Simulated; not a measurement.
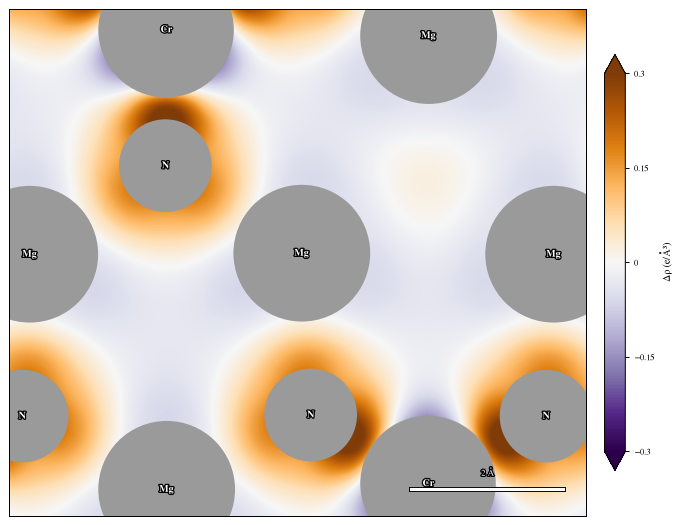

Figure 1: Mg$_{3}$CrN$_{3}$. Density of the crystal less the sum of free-atom densities: a map on the (001) plane of the conventional cell, with grey discs over the atomic cores. Cores are masked to 0.9 Å (Mg), 0.9 Å (Cr) and 0.6 Å (N).

Space group P6_3/m; spin-polarised. Net moment 2.0 μB in the 14-atom cell of the calculation; other magnetic orders weren't tried. The cell comes from a database of computed structures, not from a measurement.

All numbers below come from DFT PBE, scalar-relativistic, plane waves, PAW.

Core electrons are frozen (PAW), so the fields are smoothed inside the atomic spheres.

```cif
data_structure
_symmetry_space_group_name_H-M 'P 1'
_symmetry_Int_Tables_number 1
_cell_length_a 6.8706
_cell_length_b 6.8706
_cell_length_c 4.4130
_cell_angle_alpha 90.000
_cell_angle_beta 90.000
_cell_angle_gamma 120.000
_cell_volume 180.41
loop_
_atom_site_label
_atom_site_type_symbol
_atom_site_fract_x
_atom_site_fract_y
_atom_site_fract_z
_atom_site_occupancy
Mg1 Mg 0.82804 0.65381 0.25000 1
Mg2 Mg 0.82577 0.17196 0.25000 1
Mg3 Mg 0.34619 0.17423 0.25000 1
Mg4 Mg 0.17196 0.34619 0.75000 1
Mg5 Mg 0.17423 0.82804 0.75000 1
Mg6 Mg 0.65381 0.82577 0.75000 1
Cr1 Cr 0.66667 0.33333 0.75000 1
Cr2 Cr 0.33333 0.66667 0.25000 1
N1 N 0.81769 0.63289 0.75000 1
N2 N 0.81520 0.18231 0.75000 1
N3 N 0.36711 0.18480 0.75000 1
N4 N 0.18231 0.36711 0.25000 1
N5 N 0.18480 0.81769 0.25000 1
N6 N 0.63289 0.81520 0.25000 1
```

Read the map: where is density gained and where lost?

Answer. Cr–N (1.78 Å): Δρ is +0.2 e/Å³ at the midpoint (inside or at the edge of a masked core, so read it with care).
- Mg–N (2.12 Å): Δρ is +0.06 e/Å³ at the midpoint (close to a masked core, so read it with care).
- Cr–Mg (2.92 Å): Δρ is +0.03 e/Å³ at the midpoint (this contact isn't in the plane drawn).
- Mg–Mg (3.02 Å): Δρ is −0.02 e/Å³ at the midpoint (this contact isn't in the plane drawn).
- Over the whole cell, outside the masked cores, the largest gain lies at the edge of the masked core of N, and the largest loss lies at the edge of the masked core of Cr.
- In all about 0.28 e an atom is rearranged against the free atoms.
- Bader charges: Mg +1.64, Cr +0.72 and N −1.88 e.

Timing: the run behind this (14 atoms in its input) took 1.9 min of wall time on 4 threads of Arm Neoverse N1, with a peak memory of 1 GiB. Launch command: `dft run input.yaml --threads 4 --pin off --max-ram 8192MiB --backend cpu --events-out ev --progress --plain --runs-dir out`. The host was shared, so the time is rough. The program was a development build.
